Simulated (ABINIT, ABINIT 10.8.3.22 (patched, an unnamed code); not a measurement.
**How the form of the self-energy moves the gap of RbCl (Pm-3m)**

Wanted: the gap of RbCl (Pm-3m) under several approximations, with cost.

Calculated with ABINIT 10.8.3.22 (patched build); LDA and many-body steps on it, plane waves.

**1. The structure**

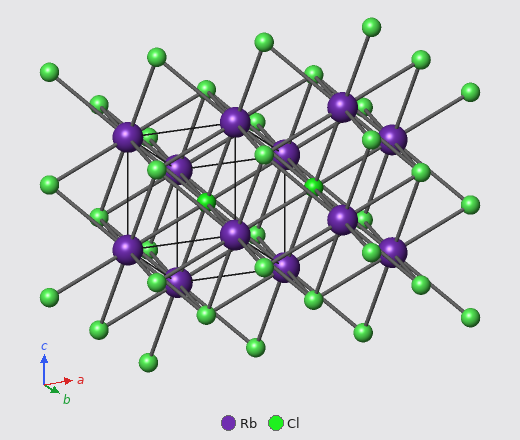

The starting structure, seen from a free direction (rubidium purple, chlorine green). 2×1×1 cells are drawn. Some periodic images of atoms are drawn too.

The cell and positions are those that the Materials Project relaxed with its own functionals (PBE, PBE+U or r2SCAN), kept fixed. This is not the form that RbCl usually takes at ambient conditions.

**2. Empty states on the mesh, 2×2×2 mesh, 117 bands**

This step: ABINIT 10.8.3.22 (patched build); DFT, LDA, plane waves, norm-conserving pseudopotentials.

The sums over transitions need many empty states on a uniform mesh; this step solves for them.

run.abi

```
acell 3*1.0 Angstrom
rprim 
  3.935970510000 0.000000000000 0.000000000000
  0.000000000000 3.935970510000 0.000000000000
  0.000000000000 0.000000000000 3.935970510000
ntypat 2
znucl 37 17
natom 2
typat 1 2
xred 
  0.000000000000 0.000000000000 0.000000000000
  0.500000000000 0.500000000000 0.500000000000
pp_dirpath "pseudos"
pseudos "Rb.upf, Cl.upf"
ecut 24
ngkpt 2 2 2
nshiftk 1
shiftk 0 0 0
kptopt 1
chksymbreak 0
iscf -2
irdden 1
istwfk *1
nband 117
nbdbuf 10
tolwfr 1e-09
nstep 60
prtvol 0
indata_prefix "in"
outdata_prefix "out"
tmpdata_prefix "tmp"
```

Started as:

```
$ abinit run.abi > log
```

Numbers of over 12 decimals in the logs are rounded to 6 here.

What it wrote:

```text
.Version 10.8.3.22 of ABINIT. v10.8.2 released Aug 2026.

 Symmetries : space group Pm -3 m (#221); Bravais cP (primitive cubic)
[... echo of the input left out ...]
== DATASET  1 ==================================================================
-   mpi_nproc: 1, omp_nthreads: -1 (-1 if OMP is not activated)

--- !DatasetInfo
iteration_state: {dtset: 1, }
dimensions: {natom: 2, nkpt: 4, mband: 117, nsppol: 1, nspinor: 1, nspden: 1, mpw: 2360, }
cutoff_energies: {ecut:  24.0, pawecutdg:  -1.0, }
[...]
2.58482    2.58813    2.58813    2.58813    2.60699    2.73625    2.76752    2.76752
   2.81439    2.81439    2.81439    2.86592    2.91729    2.91729    2.91729    2.97839
   2.97848    2.97964    2.99524    2.99768    2.99924
 prteigrs : prtvol=0 or 1, do not print more k-points.

== END DATASET(S) ==============================================================
================================================================================

 -outvars: echo values of variables after computation  --------
            nband         117
             nkpt           4
          spgroup         221
 [... the other variables as echoed above ...]

 Calculation completed.
```

Wall time 49 s (1 MPI rank of Arm Neoverse N1, shared host); peak memory 0.07 GiB.

Numbers from this step:

```yaml
gap: 4.523 eV
k_of_the_valence_top: 0.5, 0.5, 0
k_of_the_conduction_bottom: 0, 0, 0
least_direct_gap: 4.620 eV
k_points_computed: 4
lowest_point_of_the_top_converged_band_above_the_valence_top: 73.7614 eV
```

On this mesh the gap is 4.523 eV.

The density comes from a self-consistent run that is not shown.

**3. Screening, 2×2×2 mesh, 48 bands, screening to 114.3 eV**

The RPA dielectric matrix is built and inverted for each q.

This step: RPA screening on LDA, plane waves, norm-conserving pseudopotentials.

Changes to run.abi since step 2:

```diff
@@ -20,10 +20,11 @@
 chksymbreak 0
-iscf -2
-irdden 1
 istwfk *1
-nband 117
-nbdbuf 10
-tolwfr 1e-09
-nstep 60
-prtvol 0
+occopt 1
+irdwfk 1
+optdriver 3
+nband 48
+ecuteps 4.2
+inclvkb 2
+awtr 1
+symchi 1
 indata_prefix "in"
```

Started as:

```
$ abinit run.abi > log
```

What it wrote:

```text
.Version 10.8.3.22 of ABINIT. v10.8.2 released Aug 2026.

 Symmetries : space group Pm -3 m (#221); Bravais cP (primitive cubic)
[... echo of the input left out ...]
== DATASET  1 ==================================================================
-   mpi_nproc: 1, omp_nthreads: -1 (-1 if OMP is not activated)

--- !DatasetInfo
iteration_state: {dtset: 1, }
dimensions: {natom: 2, nkpt: 4, mband: 48, nsppol: 1, nspinor: 1, nspden: 1, mpw: 2360, }
cutoff_energies: {ecut:  24.0, pawecutdg:  -1.0, }
electrons: {nelect:   1.60000000E+01, charge:   0.00000000E+00, occopt:   1.00000000E+00, tsmear:   1.00000000E-02, }

 SCREENING: Calculation of the susceptibility and dielectric matrices

 Based on a program developped by R.W. Godby, V. Olevano, G. Onida, and L. Reining.
 Incorporated in ABINIT by V. Olevano, G.-M. Rignanese, and M. Torrent.
.Using double precision arithmetic ; gwpc =  8

[... cell and pseudopotentials left out ...]
--------------------------------------------------------------------------------

 ==== K-mesh for the wavefunctions ====
 Number of points in the irreducible wedge :     4
[... list of points left out ...]
 Together with 48 symmetry operations and time-reversal symmetry
 yields     8 points in the full Brillouin Zone.

 ==== Q-mesh for the screening function ====
 Number of points in the irreducible wedge :     4
[... list of points left out ...]
 Together with 48 symmetry operations and time-reversal symmetry
 yields     8 points in the full Brillouin Zone.

 setmesh: FFT mesh size selected  =    24x   24x   24
          total number of points  =        13824

 vcoul_init : cutoff-mode = AUXILIARY_FUNCTION
 q-points for optical limit:   1
     1)      0.000010    0.000020    0.000030

- screening: taking advantage of time-reversal symmetry
- Maximum band index for partially occupied states nbvw = 8
- Remaining bands to be divided among processors   nbcw = 40
- Number of bands treated by each node ~40

 Number of electrons calculated from density =   16.0000; Expected =   16.0000
 average of density, n =  0.038884
 r_s =    1.8311
 omega_plasma =   19.0213 [eV]

 calculating chi0 at frequencies [eV] :
  1    0.000000E+00    0.000000E+00
  2    0.000000E+00    1.902127E+01

--------------------------------------------------------------------------------
  q-point number  1        q = ( 0.000000, 0.000000, 0.000000) [r.l.u.]
--------------------------------------------------------------------------------
[... chi0 elements left out ...]
 For q-point:  0.000010 0.000020 0.000030
  dielectric constant =   3.0911
  dielectric constant without local fields =   3.5811

  Average fulfillment of the sum rule on Im[epsilon] for q-point    1 :     59.97  [%]
[... wings left out ...]
  q-point number  2        q = ( 0.500000, 0.000000, 0.000000) [r.l.u.]
--------------------------------------------------------------------------------
[... chi0 elements left out ...]
  Average fulfillment of the sum rule on Im[epsilon] for q-point    2 :     71.74  [%]

 [... 2 further q-points ...]
```

Wall time 6.9 s (1 MPI rank); peak memory 0.11 GiB.

Numbers from this step:

```yaml
eps_infinity_with_local_fields_on_this_mesh_along_the_program_s_q_direction: 3.091
the_same_without_local_fields: 3.581
plasma_frequency: 19.02 eV
plane_waves_in_the_screening_matrix: 171
```

Local fields lower ε∞ by 14 %. On a Γ-centred mesh this coarse the value itself is usually too large, while a short band sum pulls it down.

**4. G0W0, Godby-Needs plasmon pole**

The self-energy is evaluated for the states that the input lists, and the levels follow from it, in one-shot runs by the linearised quasiparticle equation.

This step: G0W0 on LDA, plane waves, norm-conserving pseudopotentials.

Changes to run.abi since step 3:

```diff
@@ -23,8 +23,17 @@
 irdwfk 1
-optdriver 3
+optdriver 4
 nband 48
+gwcalctyp 0
+ecutsigx 24
+symsigma 1
+nkptgw 2
+kptgw 
+  0.5000000000 0.5000000000 0.0000000000
+  0.0000000000 0.0000000000 0.0000000000
+bdgw 
+  6 10
+  6 11
 ecuteps 4.2
-inclvkb 2
-awtr 1
-symchi 1
+irdscr 1
+ppmodel 1
 indata_prefix "in"
```

Started as:

```
$ abinit run.abi > log
```

What it wrote:

```text
.Version 10.8.3.22 of ABINIT. v10.8.2 released Aug 2026.

 Symmetries : space group Pm -3 m (#221); Bravais cP (primitive cubic)
[... echo of the input left out ...]
== DATASET  1 ==================================================================
-   mpi_nproc: 1, omp_nthreads: -1 (-1 if OMP is not activated)

--- !DatasetInfo
iteration_state: {dtset: 1, }
dimensions: {natom: 2, nkpt: 4, mband: 48, nsppol: 1, nspinor: 1, nspden: 1, mpw: 2360, }
cutoff_energies: {ecut:  24.0, pawecutdg:  -1.0, }
electrons: {nelect:   1.60000000E+01, charge:   0.00000000E+00, occopt:   1.00000000E+00, tsmear:   1.00000000E-02, }

 SIGMA: Calculation of the GW corrections

 Based on a program developped by R.W. Godby, V. Olevano, G. Onida, and L. Reining.
 Incorporated in ABINIT by V. Olevano, G.-M. Rignanese, and M. Torrent.
.Using double precision arithmetic ; gwpc =  8

[... cell and pseudopotentials left out ...]
--------------------------------------------------------------------------------

 ==== K-mesh for the wavefunctions ====
 Number of points in the irreducible wedge :     4
[... list of points left out ...]
 Together with 48 symmetry operations and time-reversal symmetry
 yields     8 points in the full Brillouin Zone.

 ==== Q-mesh for screening function ====
 Number of points in the irreducible wedge :     4
[... list of points left out ...]
 Together with 48 symmetry operations and time-reversal symmetry
 yields     8 points in the full Brillouin Zone.

 vcoul_init : cutoff-mode = AUXILIARY_FUNCTION
 q-points for optical limit:   1
     1)      0.000010    0.000020    0.000030
 setmesh: FFT mesh size selected  =    36x   36x   36
          total number of points  =        46656

 Number of electrons calculated from density =   16.0000; Expected =   16.0000
 average of density, n =  0.038884
 r_s =    1.8311
 omega_plasma =   19.0213 [eV]

 === KS Band Gaps ===
  >>>> For spin  1
   Minimum direct gap =   4.6201 [eV], located at k-point      :   0.0000  0.0000  0.0000
   Fundamental gap    =   4.5235 [eV], Top of valence bands at :   0.5000  0.5000  0.0000
                                       Bottom of conduction at :   0.0000  0.0000  0.0000
 SIGMA fundamental parameters:
 PLASMON POLE MODEL  1
 number of plane-waves for SigmaX                 2325
 number of plane-waves for SigmaC and W            171
 number of plane-waves for wavefunctions          2325
 number of bands                                    48
 number of independent spin polarizations            1
 number of spinorial components                      1
 number of k-points in IBZ                           4
 number of q-points in IBZ                           4
 number of symmetry operations                      48
 number of k-points in BZ                            8
 number of q-points in BZ                            8
 number of frequencies for dSigma/dE                 9
 frequency step for dSigma/dE [eV]                0.25
 number of omega for Sigma on real axis              0
 max omega for Sigma on real axis  [eV]           0.00
 zcut for avoiding poles [eV]                     0.10

 EPSILON^-1 parameters (SCR file):
 dimension of the eps^-1 matrix on file            171
 dimension of the eps^-1 matrix used               171
 number of plane-waves for wavefunctions          2325
 number of bands                                    48
 number of q-points in IBZ                           4
 number of frequencies                               2
 number of real frequencies                          1
 number of imag frequencies                          1

 matrix elements of self-energy operator (all in [eV])

 Perturbative Calculation

--- !SelfEnergy_ee
iteration_state: {dtset: 1, }
kpoint     : [   0.500,    0.500,    0.000, ]
spin       : 1
KS_gap     :    5.838
QP_gap     :    8.731
Delta_QP_KS:    2.894
data: !SigmaeeData |
     Band     E0 <VxcDFT>   SigX SigC(E0)      Z dSigC/dE  Sig(E)    E-E0       E
        6  -1.325 -13.412 -17.767   2.680   0.802  -0.247 -14.754  -1.343  -2.668
        7  -1.325 -13.412 -17.767   2.680   0.802  -0.247 -14.754  -1.343  -2.668
        8  -0.461 -14.135 -18.527   2.754   0.801  -0.248 -15.448  -1.312  -1.773
        9   5.377  -8.187  -3.322  -3.022   0.858  -0.165  -6.605   1.581   6.958
       10   6.177  -8.822  -3.834  -2.992   0.857  -0.167  -7.112   1.710   7.888

--- !SelfEnergy_ee
iteration_state: {dtset: 1, }
kpoint     : [   0.000,    0.000,    0.000, ]
spin       : 1
KS_gap     :    4.620
QP_gap     :    7.369
Delta_QP_KS:    2.749
data: !SigmaeeData |
     Band     E0 <VxcDFT>   SigX SigC(E0)      Z dSigC/dE  Sig(E)    E-E0       E
        6  -0.557 -14.071 -18.435   2.730   0.802  -0.247 -15.381  -1.309  -1.867
        7  -0.557 -14.071 -18.435   2.730   0.802  -0.247 -15.381  -1.309  -1.867
        8  -0.557 -14.071 -18.435   2.730   0.802  -0.247 -15.381  -1.309  -1.867
        9   4.063  -8.425  -3.597  -3.147   0.856  -0.169  -6.986   1.439   5.502
       10   5.467  -8.181  -3.334  -2.949   0.859  -0.165  -6.552   1.630   7.097
       11   5.467  -8.181  -3.334  -2.949   0.859  -0.165  -6.552   1.630   7.097

== END DATASET(S) ==============================================================
================================================================================

 -outvars: echo values of variables after computation  --------
           etotal      0.0000000000E+00
            nband          48
             nkpt           4
          spgroup         221
 [... the other variables as echoed above ...]

 Calculation completed.
```

Elapsed: 9.7 s, on 1 MPI rank; peak memory 0.12 GiB.

Numbers from this step:

| Quantity | Value |
| --- | --- |
| G0W0 gap on the points computed | 7.275 eV |
| starting gap on the mesh | 4.523 eV |
| k of the valence top | 0.5, 0.5, 0 |
| k of the conduction bottom | 0, 0, 0 |
| Z at the valence top | 0.801 |
| Z at the conduction bottom | 0.856 |
| least direct G0W0 gap on the computed points | 7.369 eV |

The gap on the mesh goes from 4.52 eV to 7.27 eV, a correction of +2.75 eV.

**5. G0W0, Hybertsen-Louie plasmon pole**

Changes to run.abi since step 4:

```diff
@@ -37,3 +37,3 @@
 irdscr 1
-ppmodel 1
+ppmodel 2
 indata_prefix "in"
```

Started as:

```
$ abinit run.abi > log
```

What it wrote:

```text
.Version 10.8.3.22 of ABINIT. v10.8.2 released Aug 2026.

 Symmetries : space group Pm -3 m (#221); Bravais cP (primitive cubic)
[... echo of the input left out ...]
== DATASET  1 ==================================================================
-   mpi_nproc: 1, omp_nthreads: -1 (-1 if OMP is not activated)

--- !DatasetInfo
iteration_state: {dtset: 1, }
dimensions: {natom: 2, nkpt: 4, mband: 48, nsppol: 1, nspinor: 1, nspden: 1, mpw: 2360, }
cutoff_energies: {ecut:  24.0, pawecutdg:  -1.0, }
electrons: {nelect:   1.60000000E+01, charge:   0.00000000E+00, occopt:   1.00000000E+00, tsmear:   1.00000000E-02, }

 SIGMA: Calculation of the GW corrections

 Based on a program developped by R.W. Godby, V. Olevano, G. Onida, and L. Reining.
 Incorporated in ABINIT by V. Olevano, G.-M. Rignanese, and M. Torrent.
.Using double precision arithmetic ; gwpc =  8

[... cell and pseudopotentials left out ...]
--------------------------------------------------------------------------------

 ==== K-mesh for the wavefunctions ====
 Number of points in the irreducible wedge :     4
[... list of points left out ...]
 Together with 48 symmetry operations and time-reversal symmetry
 yields     8 points in the full Brillouin Zone.

 ==== Q-mesh for screening function ====
 Number of points in the irreducible wedge :     4
[... list of points left out ...]
 Together with 48 symmetry operations and time-reversal symmetry
 yields     8 points in the full Brillouin Zone.

 vcoul_init : cutoff-mode = AUXILIARY_FUNCTION
 q-points for optical limit:   1
     1)      0.000010    0.000020    0.000030
 setmesh: FFT mesh size selected  =    36x   36x   36
          total number of points  =        46656

 Number of electrons calculated from density =   16.0000; Expected =   16.0000
[...]
number of omega for Sigma on real axis              0
 max omega for Sigma on real axis  [eV]           0.00
 zcut for avoiding poles [eV]                     0.10

 EPSILON^-1 parameters (SCR file):
 dimension of the eps^-1 matrix on file            171
 dimension of the eps^-1 matrix used               171
 number of plane-waves for wavefunctions          2325
 number of bands                                    48
 number of q-points in IBZ                           4
 number of frequencies                               2
 number of real frequencies                          1
 number of imag frequencies                          1

 matrix elements of self-energy operator (all in [eV])

 Perturbative Calculation

--- !SelfEnergy_ee
iteration_state: {dtset: 1, }
kpoint     : [   0.500,    0.500,    0.000, ]
spin       : 1
KS_gap     :    5.838
QP_gap     :    8.964
Delta_QP_KS:    3.127
data: !SigmaeeData |
     Band     E0 <VxcDFT>   SigX SigC(E0)      Z dSigC/dE  Sig(E)    E-E0       E
        6  -1.325 -13.412 -17.767   2.391   0.852  -0.174 -15.085  -1.673  -2.998
        7  -1.325 -13.412 -17.767   2.391   0.852  -0.174 -15.085  -1.673  -2.998
        8  -0.461 -14.135 -18.527   2.472   0.850  -0.176 -15.767  -1.632  -2.093
[...]
--- !SelfEnergy_ee
iteration_state: {dtset: 1, }
kpoint     : [   0.000,    0.000,    0.000, ]
spin       : 1
KS_gap     :    4.620
QP_gap     :    7.591
Delta_QP_KS:    2.971
data: !SigmaeeData |
     Band     E0 <VxcDFT>   SigX SigC(E0)      Z dSigC/dE  Sig(E)    E-E0       E
[...]
10   5.467  -8.181  -3.334  -3.096   0.882  -0.133  -6.637   1.545   7.012
       11   5.467  -8.181  -3.334  -3.096   0.882  -0.133  -6.637   1.545   7.012

== END DATASET(S) ==============================================================
================================================================================

 -outvars: echo values of variables after computation  --------
           etotal      0.0000000000E+00
            nband          48
             nkpt           4
          spgroup         221
 [... the other variables as echoed above ...]

 Calculation completed.
```

Wall time 9.4 s (1 MPI rank); peak memory 0.12 GiB.

This step gave:

```yaml
g0w0_gap_on_the_points_computed: 7.502 eV
starting_gap_on_the_mesh: 4.523 eV
k_of_the_valence_top: 0.5, 0.5, 0
k_of_the_conduction_bottom: 0, 0, 0
z_at_the_valence_top: 0.85
z_at_the_conduction_bottom: 0.88
least_direct_g0w0_gap_on_the_computed_points: 7.591 eV
```

Against G0W0 in ABINIT (2×2×2 mesh, 48 bands, screening to 114.3 eV, Godby-Needs plasmon pole), the gap moves by +0.227 eV.

**6. G0W0, von der Linden-Horsch plasmon pole**

Changes to run.abi since step 5:

```diff
@@ -37,3 +37,3 @@
 irdscr 1
-ppmodel 2
+ppmodel 3
 indata_prefix "in"
```

Started as:

```
$ abinit run.abi > log
```

What it wrote:

```text
.Version 10.8.3.22 of ABINIT. v10.8.2 released Aug 2026.

 Symmetries : space group Pm -3 m (#221); Bravais cP (primitive cubic)
[... echo of the input left out ...]
== DATASET  1 ==================================================================
-   mpi_nproc: 1, omp_nthreads: -1 (-1 if OMP is not activated)

--- !DatasetInfo
iteration_state: {dtset: 1, }
dimensions: {natom: 2, nkpt: 4, mband: 48, nsppol: 1, nspinor: 1, nspden: 1, mpw: 2360, }
cutoff_energies: {ecut:  24.0, pawecutdg:  -1.0, }
[...]
Band     E0 <VxcDFT>   SigX SigC(E0)      Z dSigC/dE  Sig(E)    E-E0       E
[...]
10   5.467  -8.181  -3.334  -3.145   0.898  -0.114  -6.653   1.529   6.996
       11   5.467  -8.181  -3.334  -3.145   0.898  -0.114  -6.653   1.529   6.996

== END DATASET(S) ==============================================================
================================================================================

 -outvars: echo values of variables after computation  --------
           etotal      0.0000000000E+00
            nband          48
             nkpt           4
          spgroup         221
 [... the other variables as echoed above ...]

 Calculation completed.
```

Run time: 5.4 s. Hardware: 1 MPI rank; peak memory 0.12 GiB.

This step gave:

| Item | Value |
| --- | --- |
| G0W0 gap on the points computed | 7.431 eV |
| starting gap on the mesh | 4.523 eV |
| k of the valence top | 0.5, 0.5, 0 |
| k of the conduction bottom | 0, 0, 0 |
| least direct G0W0 gap on the computed points | 7.527 eV |

Against G0W0 in ABINIT (2×2×2 mesh, 48 bands, screening to 114.3 eV, Godby-Needs plasmon pole), the gap moves by +0.156 eV.

[end of part 1 of 2]

[Paths, hosts, dates, memory and timing lines, banners, echoed tables and standing remarks are left out of the program output.]

[Logs are printed without paths, hosts, clocks, repeated set-up lines and the standing remarks that a program may print on its own settings, such as how far it seeks lower states.]

[Runs of the session that timed out or met a known fault of the program may be left out.]

[Hosts, paths, dates, database ids (printed as entryN), source tags and the programs' standing remarks are cut or masked in the printed files.]

[G0W0 gaps are taken among the corrected bands and points alone; a level outside them can change the order at an edge.]

[Where the unnamed code stands beside ABINIT at settings called matched, ABINIT's density can come from a denser mesh and the files from another edition; pairs whose starting gaps differed by over 0.03 eV were left out, so agreement reads better than it is.]
